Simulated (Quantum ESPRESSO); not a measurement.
# SrO (Fm-3m): converging a phonon run, part 5 of 7

Which settings are enough for the phonons of SrO (Fm-3m)?

Quantum ESPRESSO 7.5; DFT LDA, scalar-relativistic, plane waves, GBRV ultrasoft pseudopotentials.

So far. Step 16 (The series together: ecutwfc): The modes lie up to 24.8 cm⁻¹ from the reference run of the series, and 0.28 cm⁻¹ in the run next to it. Step 28 (The series together: k divisions): The modes lie up to 300.5 cm⁻¹ from the reference run of the series, and 0.01 cm⁻¹ in the run next to it. The relaxed cell has a = 5.066 Å (conventional setting).

The database entry behind the starting cell differs from later determinations by our own check (about 0.5 % short), so it need not match the best structure at ambient conditions.

**34. Response at one wavevector, ecutrho 360 Ry**

It starts from a fresh copy of the ground state of step 33.

ph.in reads:

```
phonons
&inputph
   prefix = 'x'
   outdir = './tmp'
   fildyn = 's.dyn'
   tr2_ph = 1.0d-18
/
-1.000000000428 0.000000000000 0.000000000000
```

The run is started by

```bash
> OMP_NUM_THREADS=1 mpirun -n 4 ph.x -nk 4 -in ph.in > ph.out
```

The program printed:

```text
[banners, grids, parts of the stress and lines that vanish by symmetry left out]
[banner, memory and clock lines left out]
Program PHONON v.7.5

[...]
Exchange-correlation= PZ
                           (   1   1   0   0   0   0   0)
[...]
kinetic-energy cutoff     =      45.0000  Ry
     charge density cutoff     =     360.0000  Ry
     Exchange-correlation= PZ
                           (   1   1   0   0   0   0   0)
[...]
48 Sym. Ops., with inversion, found
[...]
number of k points=   118
[...]
End of band structure calculation
[...]
highest occupied, lowest unoccupied level (ev):     8.1424   11.2713
[...]
kinetic-energy cut-off    =      45.0000  Ry
     charge density cut-off    =     360.0000  Ry
     convergence threshold     =      1.0E-18
[...]
Exchange-correlation= PZ
                           (   1   1   0   0   0   0   0)
[...]
End of self-consistent calculation
     Convergence has been achieved
     Representation #   2 mode #   2
[...]
End of self-consistent calculation
     Convergence has been achieved
     Representation #   3 modes #   3   4
[...]
End of self-consistent calculation
     Convergence has been achieved
     Representation #   4 modes #   5   6
[...]
End of self-consistent calculation
     Convergence has been achieved
[...]
q = (   -1.000000000   0.000000000   0.000000000 )
[...]
freq (    1) =       3.772326 [THz] =     125.831264 [cm-1]
     freq (    2) =       3.772326 [THz] =     125.831264 [cm-1]
     freq (    3) =       5.938540 [THz] =     198.088376 [cm-1]
     freq (    4) =       7.316699 [THz] =     244.058812 [cm-1]
     freq (    5) =       7.316699 [THz] =     244.058812 [cm-1]
     freq (    6) =       9.346196 [THz] =     311.755553 [cm-1]
[...]
Mode symmetry, D_4h(4/mmm) point group:
     freq (   1-   2) =        125.8  [cm-1]   --> E_u  X_5' M_5'
     freq (   3-   3) =        198.1  [cm-1]   --> A_2u X_4' M_4'
     freq (   4-   5) =        244.1  [cm-1]   --> E_u  X_5' M_5'
     freq (   6-   6) =        311.8  [cm-1]   --> A_2u X_4' M_4'
```

It took 46 s on 4 MPI ranks of Arm Neoverse V2, shared host.

The highest mode lies at 311.8 cm⁻¹, -0.2 from the run before, and the lowest at 125.8 cm⁻¹.

**35. Self-consistent run for the response, ecutrho 450 Ry**

scf.in reads:

```
&control
   calculation = 'scf'
   prefix = 'x'
   outdir = './tmp'
   pseudo_dir = './pseudo'
   tprnfor = .true.
   tstress = .true.
/
&system
   ibrav = 2
   celldm(1) = 9.57258288
   nat = 2
   ntyp = 2
   ecutwfc = 45.0
   ecutrho = 450.0
   occupations = 'fixed'
   nbnd = 10
/
&electrons
   conv_thr = 1.0d-12
   mixing_beta = 0.7
   electron_maxstep = 100
/
ATOMIC_SPECIES
 Sr     87.6200  Sr.upf
 O      15.9990  O.upf
ATOMIC_POSITIONS crystal
 Sr     0.500000000   0.500000000   0.500000000
 O      0.000000000   0.000000000   0.000000000
K_POINTS automatic
 8 8 8 0 0 0
```

The run is started by

```bash
> OMP_NUM_THREADS=1 mpirun -n 4 pw.x -nk 4 -in scf.in > scf.out
```

The program printed:

```text
[banners, grids, parts of the stress and lines that vanish by symmetry left out]
[banner, memory and clock lines left out]
Program PWSCF v.7.5

[...]
kinetic-energy cutoff     =      45.0000  Ry
     charge density cutoff     =     450.0000  Ry
     scf convergence threshold =      1.0E-12
[...]
Exchange-correlation= SLA  PZ   NOGX NOGC
                           (   1   1   0   0   0   0   0)
[...]
48 Sym. Ops., with inversion, found
[...]
number of k points=    29
[...]
End of self-consistent calculation
[...]
highest occupied, lowest unoccupied level (ev):     8.1424   11.2713
!    total energy              =    -102.77509419 Ry
[...]
convergence has been achieved in  27 iterations
[...]
atom    1 type  1   force =     0.00000000    0.00000000   -0.00000000
     atom    2 type  2   force =     0.00000000    0.00000000   -0.00000000
     Total force =     0.000000     Total SCF correction =     0.000000
[...]
total   stress  (Ry/bohr**3)                   (kbar)     P=        0.18
[...]
XML data file, charge density, pseudopotentials, collected wavefunctions
```

Run time: 5.8 s. Hardware: 4 MPI ranks; 23 s of CPU time.

**36. Response at one wavevector, ecutrho 450 Ry**

It starts from a fresh copy of the ground state of step 35.

ph.in is that of step 34.

The run is started by

```bash
> OMP_NUM_THREADS=1 mpirun -n 4 ph.x -nk 4 -in ph.in > ph.out
```

The program printed:

```text
[banners, grids, parts of the stress and lines that vanish by symmetry left out]
[banner, memory and clock lines left out]
Program PHONON v.7.5

[...]
Exchange-correlation= PZ
                           (   1   1   0   0   0   0   0)
[...]
kinetic-energy cutoff     =      45.0000  Ry
     charge density cutoff     =     450.0000  Ry
     Exchange-correlation= PZ
                           (   1   1   0   0   0   0   0)
[...]
48 Sym. Ops., with inversion, found
[...]
number of k points=   118
[...]
End of band structure calculation
[...]
highest occupied, lowest unoccupied level (ev):     8.1424   11.2713
[...]
kinetic-energy cut-off    =      45.0000  Ry
     charge density cut-off    =     450.0000  Ry
     convergence threshold     =      1.0E-18
[...]
Exchange-correlation= PZ
                           (   1   1   0   0   0   0   0)
[...]
End of self-consistent calculation
     Convergence has been achieved
     Representation #   2 mode #   2
[...]
End of self-consistent calculation
     Convergence has been achieved
     Representation #   3 modes #   3   4
[...]
End of self-consistent calculation
     Convergence has been achieved
     Representation #   4 modes #   5   6
[...]
End of self-consistent calculation
     Convergence has been achieved
[...]
q = (   -1.000000000   0.000000000   0.000000000 )
[...]
freq (    1) =       3.772473 [THz] =     125.836169 [cm-1]
     freq (    2) =       3.772473 [THz] =     125.836169 [cm-1]
     freq (    3) =       5.938633 [THz] =     198.091465 [cm-1]
     freq (    4) =       7.317084 [THz] =     244.071662 [cm-1]
     freq (    5) =       7.317084 [THz] =     244.071662 [cm-1]
     freq (    6) =       9.347451 [THz] =     311.797389 [cm-1]
[...]
Mode symmetry, D_4h(4/mmm) point group:
     freq (   1-   2) =        125.8  [cm-1]   --> E_u  X_5' M_5'
     freq (   3-   3) =        198.1  [cm-1]   --> A_2u X_4' M_4'
     freq (   4-   5) =        244.1  [cm-1]   --> E_u  X_5' M_5'
     freq (   6-   6) =        311.8  [cm-1]   --> A_2u X_4' M_4'
```

It took 49 s on 4 MPI ranks; 3.2 min of CPU time.

The highest mode lies at 311.8 cm⁻¹, +0.0 from the run before, and the lowest at 125.8 cm⁻¹.

**37. Ground state, ecutrho 540 Ry**

scf.in: that of step 35 with these lines changed.

```diff
@@ -14,3 +14,3 @@
    ecutwfc = 45.0
-   ecutrho = 450.0
+   ecutrho = 540.0
    occupations = 'fixed'
```

The run is started by

```bash
> OMP_NUM_THREADS=1 mpirun -n 4 pw.x -nk 4 -in scf.in > scf.out
```

The program printed:

```text
[banners, grids, parts of the stress and lines that vanish by symmetry left out]
[banner, memory and clock lines left out]
Program PWSCF v.7.5

[...]
kinetic-energy cutoff     =      45.0000  Ry
     charge density cutoff     =     540.0000  Ry
     scf convergence threshold =      1.0E-12
[...]
Exchange-correlation= SLA  PZ   NOGX NOGC
                           (   1   1   0   0   0   0   0)
[...]
48 Sym. Ops., with inversion, found
[...]
number of k points=    29
[...]
End of self-consistent calculation
[...]
highest occupied, lowest unoccupied level (ev):     8.1424   11.2713
!    total energy              =    -102.77509758 Ry
[...]
convergence has been achieved in  26 iterations
[...]
atom    1 type  1   force =     0.00000000    0.00000000    0.00000000
     atom    2 type  2   force =     0.00000000    0.00000000    0.00000000
     Total force =     0.000000     Total SCF correction =     0.000000
[...]
total   stress  (Ry/bohr**3)                   (kbar)     P=        0.18
[...]
XML data file, charge density, pseudopotentials, collected wavefunctions
```

The job ended after 6.5 s (4 MPI ranks; 26 s of CPU time).

**38. Response at one wavevector, ecutrho 540 Ry**

It starts from a fresh copy of the ground state of step 37.

ph.in is that of step 36.

The run is started by

```bash
> OMP_NUM_THREADS=1 mpirun -n 4 ph.x -nk 4 -in ph.in > ph.out
```

The program printed:

```text
[banners, grids, parts of the stress and lines that vanish by symmetry left out]
[banner, memory and clock lines left out]
Program PHONON v.7.5

[...]
Exchange-correlation= PZ
                           (   1   1   0   0   0   0   0)
[...]
kinetic-energy cutoff     =      45.0000  Ry
     charge density cutoff     =     540.0000  Ry
     Exchange-correlation= PZ
                           (   1   1   0   0   0   0   0)
[...]
48 Sym. Ops., with inversion, found
[...]
number of k points=   118
[...]
End of band structure calculation
[...]
highest occupied, lowest unoccupied level (ev):     8.1424   11.2713
[...]
kinetic-energy cut-off    =      45.0000  Ry
     charge density cut-off    =     540.0000  Ry
     convergence threshold     =      1.0E-18
[...]
Exchange-correlation= PZ
                           (   1   1   0   0   0   0   0)
[...]
End of self-consistent calculation
     Convergence has been achieved
     Representation #   2 mode #   2
[...]
End of self-consistent calculation
     Convergence has been achieved
     Representation #   3 modes #   3   4
[...]
End of self-consistent calculation
     Convergence has been achieved
     Representation #   4 modes #   5   6
[...]
End of self-consistent calculation
     Convergence has been achieved
[...]
q = (   -1.000000000   0.000000000   0.000000000 )
[...]
freq (    1) =       3.775121 [THz] =     125.924486 [cm-1]
     freq (    2) =       3.775121 [THz] =     125.924486 [cm-1]
     freq (    3) =       5.940252 [THz] =     198.145464 [cm-1]
     freq (    4) =       7.317760 [THz] =     244.094193 [cm-1]
     freq (    5) =       7.317760 [THz] =     244.094193 [cm-1]
     freq (    6) =       9.346264 [THz] =     311.757823 [cm-1]
[...]
Mode symmetry, D_4h(4/mmm) point group:
     freq (   1-   2) =        125.9  [cm-1]   --> E_u  X_5' M_5'
     freq (   3-   3) =        198.1  [cm-1]   --> A_2u X_4' M_4'
     freq (   4-   5) =        244.1  [cm-1]   --> E_u  X_5' M_5'
     freq (   6-   6) =        311.8  [cm-1]   --> A_2u X_4' M_4'
```

Run time: 54 s. Hardware: 4 MPI ranks.

The highest mode lies at 311.8 cm⁻¹, -0.0 from the run before, and the lowest at 125.9 cm⁻¹.

**39. The series together: ecutrho/ecutwfc**

No sum rule. Series, by row:

| ecutrho/ecutwfc | mode 1 (cm⁻¹) | mode 2 (cm⁻¹) | mode 3 (cm⁻¹) | mode 4 (cm⁻¹) | mode 5 (cm⁻¹) | mode 6 (cm⁻¹) | pressure (GPa) | CPU time (s) |
| --- | --- | --- | --- | --- | --- | --- | --- | --- |
| 4 | 126 | 126 | 198.2 | 243.8 | 243.8 | 311.6 | 0.02 | 175.6 |
| 6 | 126 | 126 | 198.2 | 244.3 | 244.3 | 311.9 | 0.02 | 183.4 |
| 8 | 125.8 | 125.8 | 198.1 | 244.1 | 244.1 | 311.8 | 0.02 | 202.7 |
| 10 | 125.8 | 125.8 | 198.1 | 244.1 | 244.1 | 311.8 | 0.02 | 217.6 |
| 12 | 125.9 | 125.9 | 198.2 | 244.1 | 244.1 | 311.8 | 0.02 | 239.1 |

Shifts of the modes along the series. Table of frequency less that of the tightest run by ecutrho/ecutwfc:

| ecutrho/ecutwfc | mode 1 (cm⁻¹) | mode 3 (cm⁻¹) | mode 4 (cm⁻¹) | mode 6 (cm⁻¹) |
| --- | --- | --- | --- | --- |
| 4.00 | 0.07 | 0.07 | -0.26 | -0.11 |
| 6.00 | 0.08 | 0.02 | 0.2 | 0.17 |
| 8.00 | -0.09 | -0.06 | -0.03 | 0 |
| 10.00 | -0.08 | -0.06 | -0.02 | 0.04 |
| 12.00 | 0 | 0 | 0 | 0 |

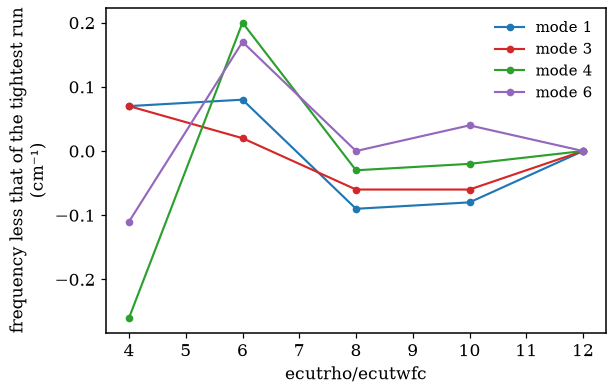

Frequency less that of the tightest run against ecutrho/ecutwfc.

The modes lie up to 0.3 cm⁻¹ from the reference run of the series, and 0.08 cm⁻¹ in the run next to it.

**40. Self-consistent run for the response, conv_thr 0.0001 Ry**

scf.in: that of step 37 with these lines changed.

```diff
@@ -14,3 +14,3 @@
    ecutwfc = 45.0
-   ecutrho = 540.0
+   ecutrho = 270.0
    occupations = 'fixed'
@@ -19,3 +19,3 @@
 &electrons
-   conv_thr = 1.0d-12
+   conv_thr = 1.0d-04
    mixing_beta = 0.7
```

The run is started by

```bash
> OMP_NUM_THREADS=1 mpirun -n 4 pw.x -nk 4 -in scf.in > scf.out
```

The program printed:

```text
[banners, grids, parts of the stress and lines that vanish by symmetry left out]
[banner, memory and clock lines left out]
Program PWSCF v.7.5

[...]
kinetic-energy cutoff     =      45.0000  Ry
     charge density cutoff     =     270.0000  Ry
     scf convergence threshold =      1.0E-04
[...]
Exchange-correlation= SLA  PZ   NOGX NOGC
                           (   1   1   0   0   0   0   0)
[...]
48 Sym. Ops., with inversion, found
[...]
number of k points=    29
[...]
End of self-consistent calculation
[...]
highest occupied, lowest unoccupied level (ev):     8.1757   11.2717
!    total energy              =    -102.77508022 Ry
[...]
convergence has been achieved in   6 iterations
[...]
atom    1 type  1   force =    -0.00000000    0.00000000   -0.00000000
     atom    2 type  2   force =     0.00000000    0.00000000    0.00000000
     Total force =     0.000000     Total SCF correction =     0.000000
[...]
total   stress  (Ry/bohr**3)                   (kbar)     P=       -7.56
[...]
XML data file, charge density, pseudopotentials, collected wavefunctions
```

Wall time 2 s (4 MPI ranks).

**41. Response at one wavevector, conv_thr 0.0001 Ry**

A loose ground state leaves noise in the wavefunctions that the response inherits.

It starts from a fresh copy of the ground state of step 40.

ph.in is that of step 38.

The run is started by

```bash
> OMP_NUM_THREADS=1 mpirun -n 4 ph.x -nk 4 -in ph.in > ph.out
```

The program printed:

```text
[banners, grids, parts of the stress and lines that vanish by symmetry left out]
[banner, memory and clock lines left out]
Program PHONON v.7.5

[...]
Exchange-correlation= PZ
                           (   1   1   0   0   0   0   0)
[...]
kinetic-energy cutoff     =      45.0000  Ry
     charge density cutoff     =     270.0000  Ry
     Exchange-correlation= PZ
                           (   1   1   0   0   0   0   0)
[...]
48 Sym. Ops., with inversion, found
[...]
number of k points=   118
[...]
End of band structure calculation
[...]
highest occupied, lowest unoccupied level (ev):     8.1073   11.2739
[...]
kinetic-energy cut-off    =      45.0000  Ry
     charge density cut-off    =     270.0000  Ry
     convergence threshold     =      1.0E-18
[...]
Exchange-correlation= PZ
                           (   1   1   0   0   0   0   0)
[...]
End of self-consistent calculation
     Convergence has been achieved
     Representation #   2 mode #   2
[...]
End of self-consistent calculation
     Convergence has been achieved
     Representation #   3 modes #   3   4
[...]
End of self-consistent calculation
     Convergence has been achieved
     Representation #   4 modes #   5   6
[...]
End of self-consistent calculation
     Convergence has been achieved
[...]
q = (   -1.000000000   0.000000000   0.000000000 )
[...]
freq (    1) =      -4.107578 [THz] =    -137.014047 [cm-1]
     freq (    2) =      -4.107578 [THz] =    -137.014047 [cm-1]
     freq (    3) =       4.386954 [THz] =     146.333026 [cm-1]
     freq (    4) =       4.572144 [THz] =     152.510316 [cm-1]
     freq (    5) =       4.572144 [THz] =     152.510316 [cm-1]
     freq (    6) =       6.285783 [THz] =     209.671156 [cm-1]
[...]
Mode symmetry, D_4h(4/mmm) point group:
     freq (   1-   2) =       -137.0  [cm-1]   --> E_u  X_5' M_5'
     freq (   3-   3) =        146.3  [cm-1]   --> A_2u X_4' M_4'
     freq (   4-   5) =        152.5  [cm-1]   --> E_u  X_5' M_5'
     freq (   6-   6) =        209.7  [cm-1]   --> A_2u X_4' M_4'
```

The job ended after 42 s (4 MPI ranks).

**42. Self-consistent run for the response, conv_thr 1e-06 Ry**

scf.in: that of step 40 with these lines changed.

```diff
@@ -19,3 +19,3 @@
 &electrons
-   conv_thr = 1.0d-04
+   conv_thr = 1.0d-06
    mixing_beta = 0.7
```

The run is started by

```bash
> OMP_NUM_THREADS=1 mpirun -n 4 pw.x -nk 4 -in scf.in > scf.out
```

The program printed:

```text
[banners, grids, parts of the stress and lines that vanish by symmetry left out]
[banner, memory and clock lines left out]
Program PWSCF v.7.5

[...]
kinetic-energy cutoff     =      45.0000  Ry
     charge density cutoff     =     270.0000  Ry
     scf convergence threshold =      1.0E-06
[...]
Exchange-correlation= SLA  PZ   NOGX NOGC
                           (   1   1   0   0   0   0   0)
[...]
48 Sym. Ops., with inversion, found
[...]
number of k points=    29
[...]
End of self-consistent calculation
[...]
highest occupied, lowest unoccupied level (ev):     8.1418   11.2714
!    total energy              =    -102.77510115 Ry
[...]
convergence has been achieved in  11 iterations
[...]
atom    1 type  1   force =     0.00000000    0.00000000    0.00000000
     atom    2 type  2   force =     0.00000000    0.00000000    0.00000000
     Total force =     0.000000     Total SCF correction =     0.000000
[...]
total   stress  (Ry/bohr**3)                   (kbar)     P=        0.54
[...]
XML data file, charge density, pseudopotentials, collected wavefunctions
```

Run time: 2.8 s. Hardware: 4 MPI ranks.

**43. Response at one wavevector, conv_thr 1e-06 Ry**

It starts from a fresh copy of the ground state of step 42.

ph.in is that of step 41.

The run is started by

```bash
> OMP_NUM_THREADS=1 mpirun -n 4 ph.x -nk 4 -in ph.in > ph.out
```

The program printed:

```text
[banners, grids, parts of the stress and lines that vanish by symmetry left out]
[banner, memory and clock lines left out]
Program PHONON v.7.5

[...]
Exchange-correlation= PZ
                           (   1   1   0   0   0   0   0)
[...]
kinetic-energy cutoff     =      45.0000  Ry
     charge density cutoff     =     270.0000  Ry
     Exchange-correlation= PZ
                           (   1   1   0   0   0   0   0)
[...]
48 Sym. Ops., with inversion, found
[...]
number of k points=   118
[...]
End of band structure calculation
[...]
highest occupied, lowest unoccupied level (ev):     8.1439   11.2711
[...]
kinetic-energy cut-off    =      45.0000  Ry
     charge density cut-off    =     270.0000  Ry
     convergence threshold     =      1.0E-18
[...]
Exchange-correlation= PZ
                           (   1   1   0   0   0   0   0)
[...]
End of self-consistent calculation
     Convergence has been achieved
     Representation #   2 mode #   2
[...]
End of self-consistent calculation
     Convergence has been achieved
     Representation #   3 modes #   3   4
[...]
End of self-consistent calculation
     Convergence has been achieved
     Representation #   4 modes #   5   6
[...]
End of self-consistent calculation
     Convergence has been achieved
[...]
q = (   -1.000000000   0.000000000   0.000000000 )
[...]
freq (    1) =       3.798962 [THz] =     126.719727 [cm-1]
     freq (    2) =       3.798962 [THz] =     126.719727 [cm-1]
     freq (    3) =       5.940846 [THz] =     198.165280 [cm-1]
     freq (    4) =       7.526333 [THz] =     251.051441 [cm-1]
     freq (    5) =       7.526333 [THz] =     251.051441 [cm-1]
     freq (    6) =       9.520016 [THz] =     317.553537 [cm-1]
[...]
Mode symmetry, D_4h(4/mmm) point group:
     freq (   1-   2) =        126.7  [cm-1]   --> E_u  X_5' M_5'
     freq (   3-   3) =        198.2  [cm-1]   --> A_2u X_4' M_4'
     freq (   4-   5) =        251.1  [cm-1]   --> E_u  X_5' M_5'
     freq (   6-   6) =        317.6  [cm-1]   --> A_2u X_4' M_4'
```

The job ended after 41 s (4 MPI ranks).

**44. Ground state, conv_thr 1e-08 Ry**

scf.in: that of step 42 with these lines changed.

```diff
@@ -19,3 +19,3 @@
 &electrons
-   conv_thr = 1.0d-06
+   conv_thr = 1.0d-08
    mixing_beta = 0.7
```

The run is started by

```bash
> OMP_NUM_THREADS=1 mpirun -n 4 pw.x -nk 4 -in scf.in > scf.out
```

The program printed:

```text
[banners, grids, parts of the stress and lines that vanish by symmetry left out]
[banner, memory and clock lines left out]
Program PWSCF v.7.5

[...]
kinetic-energy cutoff     =      45.0000  Ry
     charge density cutoff     =     270.0000  Ry
     scf convergence threshold =      1.0E-08
[...]
Exchange-correlation= SLA  PZ   NOGX NOGC
                           (   1   1   0   0   0   0   0)
[...]
48 Sym. Ops., with inversion, found
[...]
number of k points=    29
[...]
End of self-consistent calculation
[...]
highest occupied, lowest unoccupied level (ev):     8.1422   11.2713
!    total energy              =    -102.77510117 Ry
[...]
convergence has been achieved in  16 iterations
[...]
atom    1 type  1   force =     0.00000000    0.00000000   -0.00000000
     atom    2 type  2   force =    -0.00000000   -0.00000000    0.00000000
     Total force =     0.000000     Total SCF correction =     0.000000
[...]
total   stress  (Ry/bohr**3)                   (kbar)     P=        0.34
[...]
XML data file, charge density, pseudopotentials, collected wavefunctions
```

Elapsed: 3.4 s, on 4 MPI ranks; 13 s of CPU time.

(Part 5 of 7 ends here.)

[Host names and launcher messages were left out of these logs when they were recorded.]

[Logs are printed without paths, hosts, clocks, repeated set-up lines and the standing remarks that a program may print on its own settings, such as how far it seeks lower states.]

[Hosts, paths, dates, database ids (printed as entryN), source tags and the programs' standing remarks are cut or masked in the printed files.]
